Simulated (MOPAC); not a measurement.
# C3H7Cl (2-chloropropane) at PM6-ORG

Aim: the adiabatic ionisation energy of C3H7Cl (2-chloropropane) at PM6-ORG, from 2 runs. 

The calculation is run with MOPAC 23.2.5.

13 further runs of the same task are left out: 13 set aside as unsound or not needed.

**The experiment to reproduce.**

NIST CCCBDB quotes, for the gas: dipole moment 2.17 D.

From CRC Handbook of Chemistry and Physics, for the gas at 298.15 K: heat of formation -34.6 kcal/mol.

How close the calculation comes is told below.

### Step 1. The molecule

C3H7Cl has 11 atoms, charge 0, and is taken as a singlet. SMILES: `CC(C)Cl`. All atoms were displaced at random from a relaxed shape. The run starts from this shape.

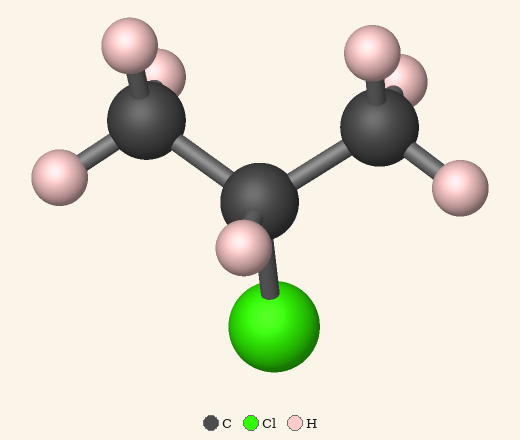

The structure, seen from a chosen angle (carbon dark grey, chlorine green, hydrogen pink).

### Step 2. A structure relaxation at PM6-ORG

Input file calc.mop:

```
PM6-ORG DISP CYCLES=300 GRADIENTS GNORM=0.02 SINGLET BONDS THREADS=1 AUX(PRECISION=6)
C3H7Cl

C     -0.491006     0.968015    -0.692285
C     -0.031643    -0.426037    -0.375102
C      0.643049    -0.509036     0.987657
Cl    -1.417737    -1.548230    -0.423886
H     -0.982197     1.004211    -1.679675
H     -1.201916     1.332258     0.052592
H      0.359885     1.650432    -0.702722
H      0.660577    -0.770924    -1.154367
H      1.550817     0.116836     1.041141
H     -0.035319    -0.214599     1.786598
H      0.970489    -1.542384     1.195598
```

On the command line:

```console
$ mopac calc.mop
```

calc.out:

```text
MOPAC v23.2.5
PM6-ORG CALCULATION RESULTS
[...]
 *  GNORM      - EXIT WHEN GRADIENT NORM DROPS BELOW 0.020
[...]
           Empirical Formula: C3 H7 Cl  =    11 atoms
      MOLECULAR POINT GROUP   :   Cs
[...]
 CYCLE:     1 TIME:   0.008 TIME LEFT:  2.00D  GRAD.:    36.273 HEAT: -33.62759
[...]
 CYCLE:    48 TIME:   0.008 TIME LEFT:  2.00D  GRAD.:     0.018 HEAT: -34.78864
[...]
     SCF FIELD WAS ACHIEVED
[...]
                              SUM =        -34.78864 KCAL/MOL = FINAL HEAT OF FORMATION
          TOTAL ENERGY            =       -732.94124 EV
          ELECTRONIC ENERGY       =      -2487.80557 EV
          CORE-CORE REPULSION     =       1754.86433 EV
          COSMO AREA              =        114.70 SQUARE ANGSTROMS
          COSMO VOLUME            =        102.81 CUBIC ANGSTROMS
          GRADIENT NORM           =          0.01844          =       0.00556 PER ATOM
          IONIZATION POTENTIAL    =         10.708895 EV
          HOMO LUMO ENERGIES (EV) =        -10.709  0.746
          NO. OF FILLED LEVELS    =         13
          MOLECULAR WEIGHT        =         78.5413         POINT GROUP:  Cs
[...]
                             CARTESIAN COORDINATES
   1    C       -0.502474504     0.978036884    -0.701189897
   2    C        0.013866040    -0.413060733    -0.381081914
   3    C        0.645207147    -0.530516983     0.994376044
   4   Cl       -1.425521087    -1.548834450    -0.417415324
   5    H       -0.998066363     1.015096374    -1.679351265
   6    H       -1.222838222     1.342363447     0.043091920
   7    H        0.325429315     1.698062772    -0.733876653
   8    H        0.672788160    -0.803630407    -1.174716327
   9    H        1.541987036     0.098985177     1.061471707
  10    H       -0.034129024    -0.217792306     1.798353195
  11    H        0.958370686    -1.558907533     1.214004625
           Empirical Formula: C3 H7 Cl  =    11 atoms
[...]
              NET ATOMIC CHARGES AND DIPOLE CONTRIBUTIONS
  ATOM NO.   TYPE          CHARGE      No. of ELECS.   s-Pop       p-Pop       d-Pop
    1          C          -0.192525        4.1925     0.98542     3.20711
    2          C           0.151430        3.8486     1.04269     2.80588
    3          C          -0.192502        4.1925     0.98544     3.20707
    4         Cl          -0.264417        7.2644     1.97225     5.28317     0.00900
    5          H           0.074742        0.9253     0.92526
    6          H           0.075593        0.9244     0.92441
    7          H           0.067317        0.9327     0.93268
    8          H           0.062699        0.9373     0.93730
    9          H           0.067313        0.9327     0.93269
   10          H           0.075572        0.9244     0.92443
   11          H           0.074776        0.9252     0.92522
 DIPOLE           X         Y         Z       TOTAL
 POINT-CHG.     2.025     1.805     0.236     2.722
 HYBRID         0.138     0.149     0.039     0.207
 SUM            2.163     1.953     0.274     2.927
[...]
 * JOB ENDED NORMALLY *
[...]
```

Run time: 0.22 s. Hardware: 1 thread of Arm Neoverse N1, shared host.

The path in brief:

| step | energy from the first frame kept (eV) | largest force (eV/Å) |
| --- | --- | --- |
| 0 | 0.0000 | 1.0265 |
| 2 | -0.0273 | 0.8176 |
| 4 | -0.0448 | 0.2353 |
| 6 | -0.0478 | 0.2324 |
| 8 | -0.0492 | 0.1022 |
| 10 | -0.0497 | 0.0421 |
| 12 | -0.0500 | 0.0364 |
| 14 | -0.0502 | 0.0248 |
| 16 | -0.0503 | 0.0118 |
| 18 | -0.0503 | 0.0047 |
| 20 | -0.0503 | 0.0028 |
| 22 | -0.0503 | 0.0022 |
| 24 | -0.0503 | 0.0016 |
| 26 | -0.0503 | 0.0037 |
| 28 | -0.0503 | 0.0012 |
| 30 | -0.0503 | 0.0019 |
| 32 | -0.0503 | 0.0041 |
| 34 | -0.0502 | 0.0147 |
| 36 | -0.0503 | 0.0040 |
| 38 | -0.0501 | 0.0582 |
| 40 | -0.0504 | 0.0033 |
| 42 | -0.0503 | 0.0079 |
| 44 | -0.0503 | 0.0009 |
| 46 | -0.0503 | 0.0005 |
| 47 | -0.0503 | 0.0004 |

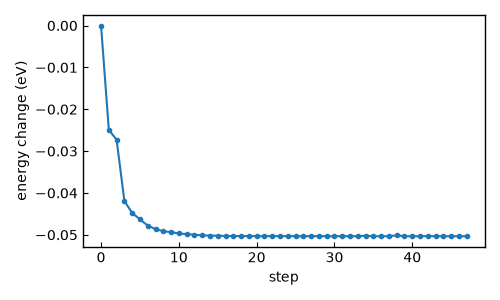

Energy along the run.

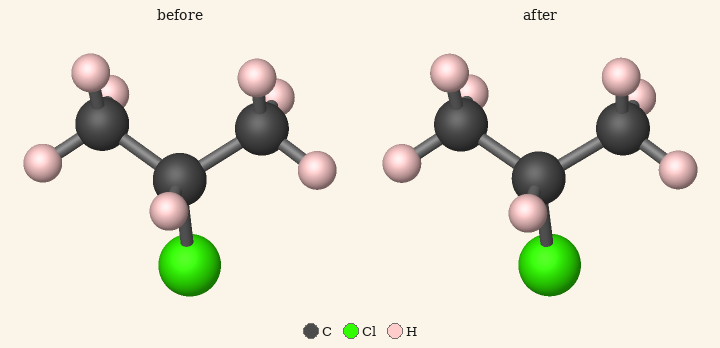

Before and after, at one scale.

After the run. Bond lengths: C1–C2 1.518 Å, C2–C3 1.518 Å, C2–Cl4 1.834 Å, C1–H5 1.097 Å, C1–H6 1.098 Å, C1–H7 1.098 Å, C2–H8 1.103 Å, C3–H9 1.098 Å, C3–H10 1.098 Å, C3–H11 1.097 Å. Some angles: C1–C2–C3 113.8°, C1–C2–Cl4 107.2°, C3–C2–Cl4 107.2°, C1–C2–H8 112.1°, C3–C2–H8 112.1°, Cl4–C2–H8 103.6°, C2–C1–H5 111.9°, C2–C1–H6 112.6°, C2–C1–H7 110.5°, C2–C3–H9 110.5°.

### Step 3. The doublet cation: a structure relaxation at PM6-ORG

Input file c3h7cl.mop:

```
PM6-ORG CHARGE=1 GNORM=0.05 DOUBLET CYCLES=300 DISP AUX(PRECISION=6) THREADS=1
job C3H7Cl

C -0.502475 1 0.978037 1 -0.701190 1
C 0.013866 1 -0.413061 1 -0.381082 1
C 0.645207 1 -0.530517 1 0.994376 1
Cl -1.425521 1 -1.548834 1 -0.417415 1
H -0.998066 1 1.015096 1 -1.679351 1
H -1.222838 1 1.342363 1 0.043092 1
H 0.325429 1 1.698063 1 -0.733877 1
H 0.672788 1 -0.803630 1 -1.174716 1
H 1.541987 1 0.098985 1 1.061472 1
H -0.034129 1 -0.217792 1 1.798353 1
H 0.958371 1 -1.558908 1 1.214005 1
```

On the command line:

```console
$ mopac c3h7cl.mop
```

c3h7cl.out, cut to the lines that bear on the results:

```text
MOPAC v23.2.5
PM6-ORG CALCULATION RESULTS
[...]
 *  GNORM      - EXIT WHEN GRADIENT NORM DROPS BELOW 0.050
[...]
           Empirical Formula: C3 H7 Cl  =    11 atoms
      MOLECULAR POINT GROUP   :   Cs
[...]
 CYCLE:     1 TIME:   0.031 TIME LEFT:  2.00D  GRAD.:    40.092 HEAT:  205.3609
[...]
 CYCLE:    47 TIME:   0.008 TIME LEFT:  2.00D  GRAD.:     0.049 HEAT:  203.5082
[...]
     SCF FIELD WAS ACHIEVED
[...]
                              SUM =        203.50823 KCAL/MOL = FINAL HEAT OF FORMATION
          TOTAL ENERGY            =       -722.55958 EV
          ELECTRONIC ENERGY       =      -2460.50651 EV
          CORE-CORE REPULSION     =       1737.94692 EV
          COSMO AREA              =        115.27 SQUARE ANGSTROMS
          COSMO VOLUME            =        103.46 CUBIC ANGSTROMS
          GRADIENT NORM           =          0.04880          =       0.01471 PER ATOM
          IONIZATION POTENTIAL    =         17.323642 EV
          ALPHA SOMO LUMO (EV)    =        -18.184 -6.389
          BETA  SOMO LUMO (EV)    =        -17.324 -9.817
          NO. OF ALPHA ELECTRONS  =         13
          NO. OF BETA  ELECTRONS  =         12
          MOLECULAR WEIGHT        =         78.5413         POINT GROUP:  Cs
[...]
                             CARTESIAN COORDINATES
[...]
              NET ATOMIC CHARGES AND DIPOLE CONTRIBUTIONS
  ATOM NO.   TYPE          CHARGE      No. of ELECS.   s-Pop       p-Pop       d-Pop
    1          C          -0.242112        4.2421     0.98824     3.25387
    2          C           0.219103        3.7809     1.10313     2.67776
    3          C          -0.241705        4.2417     0.98823     3.25348
    4         Cl           0.449076        6.5509     1.98036     4.56054     0.01003
    5          H           0.112204        0.8878     0.88780
    6          H           0.111033        0.8890     0.88897
    7          H           0.135657        0.8643     0.86434
    8          H           0.098789        0.9012     0.90121
    9          H           0.134976        0.8650     0.86502
   10          H           0.111265        0.8887     0.88873
   11          H           0.111712        0.8883     0.88829
 DIPOLE           X         Y         Z       TOTAL
 POINT-CHG.     0.570     0.073    -0.330     0.662
 HYBRID         0.016    -0.033    -0.041     0.055
 SUM            0.586     0.040    -0.372     0.695
[...]
 * JOB ENDED NORMALLY *
[...]
```

Wall time 0.36 s (1 thread of Arm Neoverse N1, shared host).

The path in brief:

```csv
step,energy from the first frame kept (eV),largest force (eV/Å)
0,0.0000,1.2778
2,-0.0397,1.1814
4,-0.0716,0.2115
6,-0.0739,0.3978
8,-0.0771,0.1003
10,-0.0782,0.0490
12,-0.0790,0.0402
14,-0.0792,0.0206
16,-0.0793,0.0226
18,-0.0795,0.0130
20,-0.0797,0.0188
22,-0.0797,0.0118
24,-0.0798,0.0111
26,-0.0798,0.0620
28,-0.0801,0.0205
30,-0.0802,0.0409
32,-0.0801,0.0113
34,-0.0803,0.0213
36,-0.0803,0.0128
38,-0.0802,0.0043
40,-0.0802,0.0315
42,-0.0803,0.0155
44,-0.0803,0.0050
46,-0.0803,0.0011
```

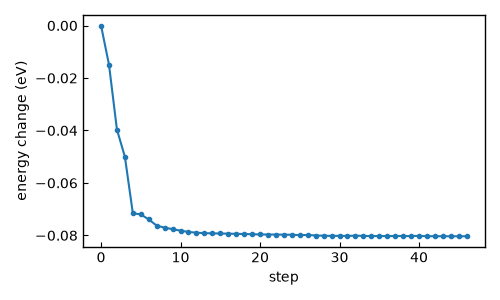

Energy along the run.

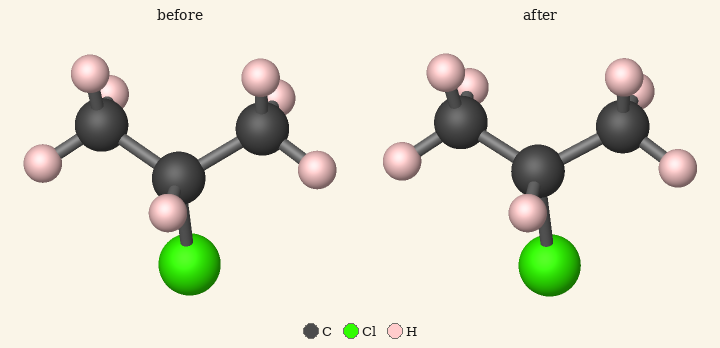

Before and after, at one scale.

After the run. Bond lengths: C1–C2 1.495 Å, C2–C3 1.494 Å, C2–Cl4 1.959 Å, C1–H5 1.101 Å, C1–H6 1.102 Å, C1–H7 1.107 Å, C2–H8 1.110 Å, C3–H9 1.107 Å, C3–H10 1.102 Å, C3–H11 1.101 Å. Some angles: C1–C2–C3 117.8°, C1–C2–Cl4 104.5°, C3–C2–Cl4 105.0°, C1–C2–H8 115.0°, C3–C2–H8 115.1°, Cl4–C2–H8 95.5°, C2–C1–H5 114.2°, C2–C1–H6 114.4°, C2–C1–H7 108.7°, C2–C3–H9 108.8°.

### Step 4. Results

Level: PM6-ORG.

```
                                                               quantity           value
                                run 1, PM6-ORG: total energy at the end    -26.93509 Eh
                                          run 1, PM6-ORG: dipole moment          2.93 D
                                            run 1, PM6-ORG: HOMO energy       -10.71 eV
                                            run 1, PM6-ORG: LUMO energy         0.75 eV
                                          run 1, PM6-ORG: HOMO–LUMO gap        11.46 eV
                                      run 1, PM6-ORG: dispersion energy   -79.35 kJ/mol
                                      run 1, PM6-ORG: heat of formation  -34.8 kcal/mol
                                doublet cation: total energy at the end    -26.55357 Eh
                             doublet cation: HOMO energy (over α and β)       -17.32 eV
                             doublet cation: LUMO energy (over α and β)        -9.82 eV
                                      doublet cation: dispersion energy   -84.40 kJ/mol
                                      doublet cation: heat of formation  203.5 kcal/mol
                                                   doublet cation: ⟨S²⟩           0.764
adiabatic ionisation energy (to the doublet cation, no zero-point term)       10.334 eV
```

In words: The adiabatic ionisation energy (to the doublet cation, no zero-point term) is 10.33 eV (997 kJ/mol). The optimisation (run 1, PM6-ORG) took 47 steps and changed the energy by -0.050 eV. The measured dipole moment is 2.17 D (NIST CCCBDB); the computed value is 0.76 D (35 %) too high. The measured heat of formation at 298 K is -34.6 kcal/mol (CRC Handbook of Chemistry and Physics); the method is off by -0.2 kcal/mol. The optimisation (doublet cation) took 46 steps and changed the energy by -0.080 eV.
